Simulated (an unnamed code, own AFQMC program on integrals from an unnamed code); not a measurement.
# GeO (triplet): AFQMC on the coupled-cluster ladder at distance Ge1–O2 = 2.083 Å, cc-pVDZ, part 2 of 2

unnamed code, Gaussian basis, and an in-house AFQMC program on its integrals; all values are calculated; cc-pVDZ, frozen cores.

**9. CCSDT(Q) on UHF**

in.yaml

```yaml
crystal:
  periodic: [false, false, false]
  atoms:
    - {symbol: Ge, position_ang: [0.000000, 0.000000, 0.000000]}
    - {symbol: O, position_ang: [0.000000, 0.000000, 2.083000]}
basis:
  gaussian: {orbitals: cc-pVDZ}
magnetization: {spin_polarized: true, initial_magnetization: 2}
correlation: {method: ccsdt_q, electrons: outside_noble_gas}
```

On the command line:

```console
$ dft run in.yaml --threads 1 --pin off --events-out ev --progress --plain --max-ram 1382MiB
```

Output:

```text
Functional definition: HF
  name "HF"
  cite "Fock, Z. Phys. 61, 126 (1930) doi:10.1007/BF01340294"
  parent pbe
  exchange = exact_x
  correlation = 0
740 factors; integrals over basis functions are off by at most 6.5e-8 eV
mean field evaluation 1: about -58502.1917 eV, gradient 2.5e1 eV
mean field evaluation 2: about -58502.2164 eV, gradient 2.5e1 eV
mean field evaluation 4: about -58506.1516 eV, gradient 3.0e0 eV
mean field evaluation 8: about -58506.3460 eV, gradient 2.8e-1 eV
mean field evaluation 16: about -58506.3493 eV, gradient 1.3e-5 eV
mean field evaluation 32: about -58507.6780 eV, gradient 1.1e-1 eV
mean field evaluation 64: about -58506.3493 eV, gradient 2.7e-3 eV
mean field evaluation 96: about -58507.5914 eV, gradient 2.1e0 eV
mean field evaluation 128: about -58507.4783 eV, gradient 2.0e-6 eV
mean field evaluation 160: about -58506.8182 eV, gradient 3.9e0 eV
mean field evaluation 192: about -58503.4151 eV, gradient 1.4e1 eV
mean field evaluation 224: about -58503.8752 eV, gradient 2.4e0 eV
mean field evaluation 256: about -58507.4783 eV, gradient 2.0e-6 eV
mean field evaluation 288: about -58505.4153 eV, gradient 2.0e1 eV
mean field evaluation 320: about -58507.6782 eV, gradient 8.4e-3 eV
mean field evaluation 352: about -58507.4783 eV, gradient 2.0e-3 eV
mean field evaluation 384: about -58504.3727 eV, gradient 2.3e-1 eV
mean field evaluation 416: about -58504.3718 eV, gradient 2.2e-1 eV
mean field evaluation 448: about -58505.3246 eV, gradient 5.2e-1 eV
mean field evaluation 480: about -58506.1686 eV, gradient 7.0e-2 eV
mean field evaluation 512: about -58506.1692 eV, gradient 7.2e-2 eV
mean field evaluation 544: about -58506.1644 eV, gradient 1.7e-1 eV
mean field evaluation 576: about -58506.3492 eV, gradient 5.0e-2 eV
mean field evaluation 608: about -58505.3255 eV, gradient 8.5e-1 eV
mean field evaluation 640: about -58503.9320 eV, gradient 1.3e-3 eV
mean field evaluation 672: about -58504.3611 eV, gradient 7.1e-2 eV
mean field evaluation 704: about -58504.3727 eV, gradient 2.3e-1 eV
mean field evaluation 736: about -58504.3634 eV, gradient 1.0e-1 eV
mean field evaluation 768: about -58504.5608 eV, gradient 1.1e-1 eV
mean field evaluation 800: about -58502.4370 eV, gradient 1.9e1 eV
mean field evaluation 832: about -58507.6782 eV, gradient 2.8e-3 eV
mean field evaluation 864: about -58507.4783 eV, gradient 1.2e-3 eV
mean field evaluation 896: about -58505.3480 eV, gradient 4.1e-4 eV
mean field evaluation 928: about -58505.7274 eV, gradient 1.9e-1 eV
mean field evaluation 960: about -58500.1859 eV, gradient 1.9e1 eV
mean field evaluation 992: about -58504.1887 eV, gradient 1.4e1 eV
mean field -58507.67823077 eV, -2150.1175170523 hartree, gradient 2.7e-6 eV, S^2 2.042339; 19 other end points of the search recorded, 0 dependent functions left out
determinant -58507.67823077 eV, -2150.1175170523 hartree, with singles and doubles -58513.75258054 eV, -2150.3407452887 hartree
determinant -58507.47827874 eV, -2150.1101689505 hartree, with singles and doubles -58513.50853553 eV, -2150.3317768000 hartree
determinant -58506.34933963 eV, -2150.0686812034 hartree, with singles and doubles -58512.64579571 eV, -2150.3000716964 hartree
determinant -58505.34804295 eV, -2150.0318842292 hartree, with singles and doubles -58510.49938237 eV, -2150.2211924612 hartree
determinant -58504.72297839 eV, -2150.0089135304 hartree, with singles and doubles -58509.98952690 eV, -2150.2024556183 hartree
determinant -58504.56144980 eV, -2150.0029774643 hartree, with singles and doubles -58510.83430042 eV, -2150.2335004724 hartree
determinant -58507.67823077 eV, -2150.1175170523 hartree, with singles and doubles -58513.76219377 eV, -2150.3410985685 hartree
determinant -58507.47827874 eV, -2150.1101689505 hartree, with singles and doubles -58513.51269074 eV, -2150.3319295013 hartree
15 core orbitals not correlated: weight in the atoms' cores, before any rotation towards them, 0.999 or more for the frozen orbitals, at most 0.001 for the correlated occupied ones
reference -58507.67823077 eV, -2150.1175170523 hartree; 6, 4 occupied and 20, 22 virtual orbitals, 740 factors
second order -5.36180614 eV of doubles, -0.00000000 eV of singles
cycle   1  -5.70296828 eV  change   -3.4e-1 eV  update   1.1e-1
cycle   2  -5.97420230 eV  change   -2.7e-1 eV  update   7.1e-2
cycle   3  -6.25575987 eV  change   -2.8e-1 eV  update   4.2e-2
cycle   4  -6.28681494 eV  change   -3.1e-2 eV  update   2.2e-2
cycle   5  -6.28415799 eV  change    2.7e-3 eV  update   1.6e-2
cycle   6  -6.30162094 eV  change   -1.7e-2 eV  update   1.1e-2
cycle   7  -6.31889733 eV  change   -1.7e-2 eV  update   8.5e-3
cycle   8  -6.32085030 eV  change   -2.0e-3 eV  update   7.5e-3
cycle   9  -6.32797340 eV  change   -7.1e-3 eV  update   6.9e-3
cycle  10  -6.33708931 eV  change   -9.1e-3 eV  update   6.6e-3
cycle  11  -6.34293430 eV  change   -5.8e-3 eV  update   6.3e-3
cycle  12  -6.35572115 eV  change   -1.3e-2 eV  update   6.0e-3
cycle  13  -6.36875213 eV  change   -1.3e-2 eV  update   5.6e-3
cycle  14  -6.38277688 eV  change   -1.4e-2 eV  update   5.0e-3
cycle  15  -6.40388542 eV  change   -2.1e-2 eV  update   4.0e-3
cycle  16  -6.41396145 eV  change   -1.0e-2 eV  update   2.8e-3
cycle  17  -6.41691267 eV  change   -3.0e-3 eV  update   1.9e-3
cycle  18  -6.42008559 eV  change   -3.2e-3 eV  update   1.3e-3
cycle  19  -6.42146166 eV  change   -1.4e-3 eV  update   8.8e-4
cycle  20  -6.42099935 eV  change    4.6e-4 eV  update   6.0e-4
cycle  21  -6.42160935 eV  change   -6.1e-4 eV  update   3.9e-4
cycle  22  -6.42178589 eV  change   -1.8e-4 eV  update   2.9e-4
cycle  23  -6.42191216 eV  change   -1.3e-4 eV  update   2.3e-4
cycle  24  -6.42209222 eV  change   -1.8e-4 eV  update   1.7e-4
cycle  25  -6.42232177 eV  change   -2.3e-4 eV  update   1.3e-4
cycle  26  -6.42269651 eV  change   -3.7e-4 eV  update   1.1e-4
cycle  27  -6.42303007 eV  change   -3.3e-4 eV  update   8.5e-5
cycle  28  -6.42329033 eV  change   -2.6e-4 eV  update   4.9e-5
cycle  29  -6.42333901 eV  change   -4.9e-5 eV  update   2.4e-5
cycle  30  -6.42336503 eV  change   -2.6e-5 eV  update   1.7e-5
cycle  31  -6.42341190 eV  change   -4.7e-5 eV  update   1.3e-5
cycle  32  -6.42342815 eV  change   -1.6e-5 eV  update   8.0e-6
cycle  33  -6.42343887 eV  change   -1.1e-5 eV  update   5.4e-6
cycle  34  -6.42344712 eV  change   -8.2e-6 eV  update   4.2e-6
cycle  35  -6.42345577 eV  change   -8.7e-6 eV  update   2.9e-6
cycle  36  -6.42345535 eV  change    4.2e-7 eV  update   1.7e-6
cycle  37  -6.42345557 eV  change   -2.2e-7 eV  update   1.1e-6
cycle  38  -6.42345502 eV  change    5.5e-7 eV  update   6.7e-7
cycle  39  -6.42345464 eV  change    3.8e-7 eV  update   3.3e-7
cycle  40  -6.42345483 eV  change   -1.9e-7 eV  update   2.0e-7
perturbative correction -0.09414171 eV, -0.0034596439 hartree
Total energy: -58514.19582731 eV, -2150.3570343072 hartree
```

It took 16 s on 1 thread of Intel Xeon 6975P-C (Granite Rapids), shared host.

From the report: ⟨S²⟩ of the determinant 2.042 (pure triplet: 2.00); correlation -6.5176 eV; T1 0.045; largest double amplitude 0.43.

**10. Phaseless AFQMC, CISD trial on UHF**

It reads the integrals that the CCSD(T) run on this determinant wrote.

On the command line:

```console
$ afqmc ham --method phaseless --trial cisd --walkers 70 --populations 1 --least-time 40 --time-step 0.005 --steps-per-block 50 --equilibration-blocks 28 --max-blocks 300 --target-error 0.00038 --factor-cut 1e-05 --start spin_pure --seed 4387 --release-times 0.24,0.51,0.99,1.62,2.4 --release-step 0.03 --release-every 4 --taylor-order 6
```

Output:

```text
orbitals 26  electrons 6 4  factors 176 of 458
reference energy -2150.11751259 Eh
CCSD correlation -0.22358109 Eh in 17 cycles, weight of the determinant in the CISD state 0.8767
energy of the start -2150.339670 Eh
 block  time / (1/Eh)  mean weight  energy / Eh
     1     0.250  0.9992  -2150.339065
     2     0.500  0.9983  -2150.342651
     3     0.750  0.9987  -2150.343481
     4     1.000  0.9997  -2150.345582
     5     1.250  1.0007  -2150.345836
     6     1.500  1.0002  -2150.348920
     7     1.750  1.0006  -2150.343349
     8     2.000  1.0012  -2150.347054
     9     2.250  0.9980  -2150.347538
    10     2.500  1.0016  -2150.348346
    17     4.250  0.9989  -2150.354562
    25     6.250  1.0009  -2150.349054
    33     8.250  1.0022  -2150.345462
    41    10.250  0.9991  -2150.345420
    49    12.250  1.0018  -2150.352530
    57    14.250  0.9979  -2150.360572
    65    16.250  1.0019  -2150.356297
    73    18.250  0.9985  -2150.349101
    81    20.250  0.9995  -2150.342118
    89    22.250  0.9998  -2150.355047
    97    24.250  0.9977  -2150.353772
   105    26.250  1.0004  -2150.355632
   113    28.250  0.9999  -2150.355984
   121    30.250  1.0001  -2150.360335
   129    32.250  1.0020  -2150.350321
   137    34.250  1.0009  -2150.350202
   145    36.250  0.9983  -2150.348252
   153    38.250  0.9949  -2150.365383
   161    40.250  0.9993  -2150.352301
   169    42.250  0.9984  -2150.342275
   177    44.250  1.0011  -2150.349997
   185    46.250  1.0021  -2150.350183
   193    48.250  0.9997  -2150.349990
   201    50.250  1.0028  -2150.344521
   209    52.250  1.0014  -2150.358860
   217    54.250  1.0010  -2150.350866
   225    56.250  1.0013  -2150.348329
   233    58.250  0.9984  -2150.352453
   241    60.250  1.0007  -2150.354691
   249    62.250  1.0016  -2150.343952
   257    64.250  1.0008  -2150.362649
   265    66.250  0.9998  -2150.348557
   273    68.250  1.0021  -2150.344301
   281    70.250  1.0007  -2150.346594
   289    72.250  0.9977  -2150.349732
   297    74.250  0.9996  -2150.348770
   305    76.250  1.0006  -2150.348750
   313    78.250  1.0002  -2150.364648
   321    80.250  0.9996  -2150.342919
blocks merged  error / Eh  count
     1  0.000349  300
     2  0.000399  150
     4  0.000476  75
     8  0.000519  37
    16  0.000459  18
    32  0.000344  9
released: time / (1/Eh)  energy / Eh  error  mean overlap
  0.24  -2150.350452  0.000577  0.9988
  0.51  -2150.350939  0.000638  0.9984
  0.99  -2150.350648  0.000786  0.9867
  1.62  -2150.351007  0.000723  0.9789
  2.40  -2150.351677  0.001121  0.9906
energy -2150.350809 +/- 0.000519 Eh
```

Energy -58514.0264 ± 0.0141 eV. Caveats: constraint bias not in the error.

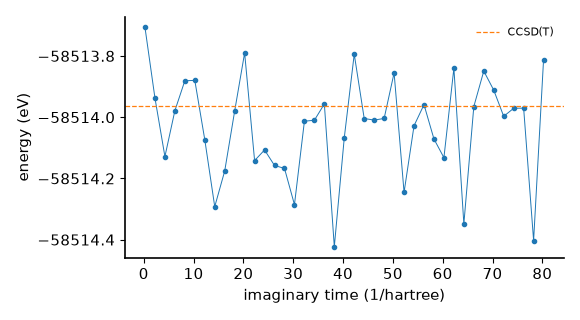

Block energies along the walk.

**11. Free-projection AFQMC, first-order trial on UHF (settings varied)**

It reads the integrals that the CCSD(T) run on this determinant wrote.

On the command line:

```console
$ afqmc ham --method free --trial mp1 --walkers 50 --time-step 0.08 --max-blocks 120 --target-error 0.00076 --factor-cut 1e-05 --seed 3496 --times 0.0,0.4,0.8,1.6,2.4 --taylor-order 8
```

Output:

```text
orbitals 26  electrons 6 4  factors 176 of 458
reference energy -2150.11751259 Eh
CCSD correlation -0.22358109 Eh in 17 cycles, weight of the determinant in the CISD state 0.8767
repeat  energy at the last time / Eh  error
    10  -2150.347564  0.001882
    20  -2150.349486  0.001231
    30  -2150.349338  0.000943
    40  -2150.349263  0.000821
    50  -2150.349220  0.000697
time / (1/Eh)  energy / Eh  error  mean overlap
  0.00  -2150.341077  0.000294  1.0878
  0.40  -2150.346514  0.000360  1.0814
  0.80  -2150.347955  0.000419  1.0721
  1.60  -2150.348288  0.000490  1.0729
  2.40  -2150.349328  0.000696  1.0955
energy -2150.349328 +/- 0.000696 Eh
```

Energy -58513.9861 ± 0.0189 eV. Caveats: remainder of the start not in the error.

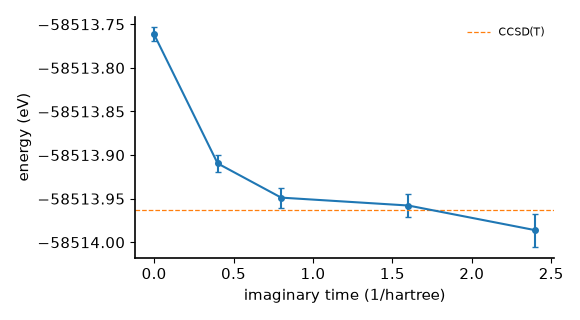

Energy against projection time, with error bars.

**12. AFQMC on the ladder**

On the UHF determinant, counted from CCSDT(Q) (a yardstick, not exact):

```csv
level,energy (eV),from CCSDT(Q) (kJ/mol),statistical error (kJ/mol)
HF,-58507.6781,+628.9,
MP2,-58513.0399,+111.5,
CCSD,-58513.7621,+41.9,
CCSD(T),-58513.9629,+22.5,
CCSDT(Q),-58514.1958,0.0,
"Phaseless AFQMC, CISD trial, step 0.005, 70 walkers",-58514.0264,+16.3,1.4
"Free-projection AFQMC, first-order trial, step 0.08, 50 walkers",-58513.9861,+20.2,1.8
```

The functionals' totals stand on their own zeros and serve differences with other points: PBE -58550.257 eV; r2SCAN -58559.523 eV; PBE0 -58551.511 eV; B3LYP -58562.151 eV; wB97M-V -58557.199 eV; B2PLYP -58547.906 eV.

**13. Summary of results**

This closing draws on all 2 parts.

```
                                        quantity               value
                    CCSD(T) on UHF from CCSDT(Q)        +22.5 kJ/mol
Phaseless AFQMC, CISD trial on UHF from CCSDT(Q)  +16.3 ± 1.4 kJ/mol
```

**Reading.** On UHF the phaseless walk with the CISD trial lies +16.3 kJ/mol from CCSDT(Q), 12 times its error bar. Error bars are statistical and leave out the constraint, the time step and what remains of the start.
